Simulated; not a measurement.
# Run report: CH5BCl2O, single-point calculation

CH5BCl2O, computed with RKS BLYP-D4/def2-TZVPP.

The geometry is the reactant side of a reaction. The reaction was set up to form B1–O6 and H2–H5 and to break B1–H2 and H5–O6 (atoms counted from 1 in the order of the input); sticks are drawn by distance alone. The geometry comes from this level: PBE0-D4/def2-TZVP.

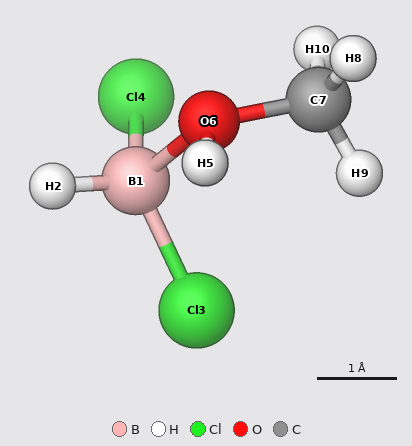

**Figure 1.** The structure as given in the input (ball-and-stick view, seen at a tilt; atoms are numbered from 1 in the order of the input).

**Key numbers**

- outcome: converged
- total energy: −28890.4037 eV
- mean-field energy: −28889.8717 eV
- dispersion energy: −0.5320 eV
- SCF solution under orbital rotations: stable
- hardware: 4 threads of Arm Neoverse V1, 23 GiB of memory available, shared host
- wall time: 2.3 s (CPU time 8.4 s)
- peak memory: 0.51 GiB

**The input**
```yaml
crystal:
  periodic: [false, false, false]
  atoms:
    - {symbol: B, position_ang: [-1.304456, 0.333933, -0.011999]}
    - {symbol: H, position_ang: [-2.135924, 0.123643, 0.820723]}
    - {symbol: Cl, position_ang: [-1.535259, -0.691867, -1.514167]}
    - {symbol: Cl, position_ang: [-0.988946, 2.085719, -0.340229]}
    - {symbol: H, position_ang: [-0.142609, -1.143359, 0.929471]}
    - {symbol: O, position_ang: [0.041905, -0.225704, 0.689715]}
    - {symbol: C, position_ang: [1.299385, -0.146090, -0.024012]}
    - {symbol: H, position_ang: [2.072375, -0.554451, 0.623628]}
    - {symbol: H, position_ang: [1.224362, -0.691619, -0.963576]}
    - {symbol: H, position_ang: [1.469267, 0.909796, -0.209453]}
basis:
  gaussian: {orbitals: def2-TZVPP}
hamiltonian: {xc: {name: BLYP}, dispersion: d4}
```

Command:
```bash
dft run in.yaml --threads 4 --pin off --events-out ev --progress --plain --max-ram 9574MiB
```

**The program's output**
```
Functional definition: BLYP
  name "BLYP"
  cite "Becke, Phys. Rev. A 38, 3098 (1988) doi:10.1103/PhysRevA.38.3098"
  cite "Lee, Yang & Parr, Phys. Rev. B 37, 785 (1988) doi:10.1103/PhysRevB.37.785"
  parameter beta = 0.0042
  parameter a = 0.04918
  parameter b = 0.132
  parameter c = 0.2533
  parameter d = 0.349
  exchange = b88_x(beta = beta)
  correlation = lyp_c(a = a, b = b, c = c, d = d)
1383 factors; their error is unknown
mean field evaluation 1: about -28882.3499 eV, gradient 6.0e1 eV
mean field evaluation 2: about -28869.1330 eV, gradient 1.0e2 eV
mean field evaluation 4: about -28889.8349 eV, gradient 6.1e0 eV
mean field evaluation 8: about -28889.9031 eV, gradient 1.5e-1 eV
mean field evaluation 16: about -28889.8713 eV, gradient 2.7e-4 eV
mean field -28889.87132743 eV, -1061.6831890250 hartree, gradient 4.3e-5 eV, S^2 0.000000; 0 other end points of the search recorded, 0 dependent functions left out
reference -28889.87169259 eV, -1061.6832024444 hartree; 29, 29 occupied and 218, 218 virtual orbitals, 1383 factors
Total energy: -28890.40365088 eV, -1061.7027515509 hartree
```
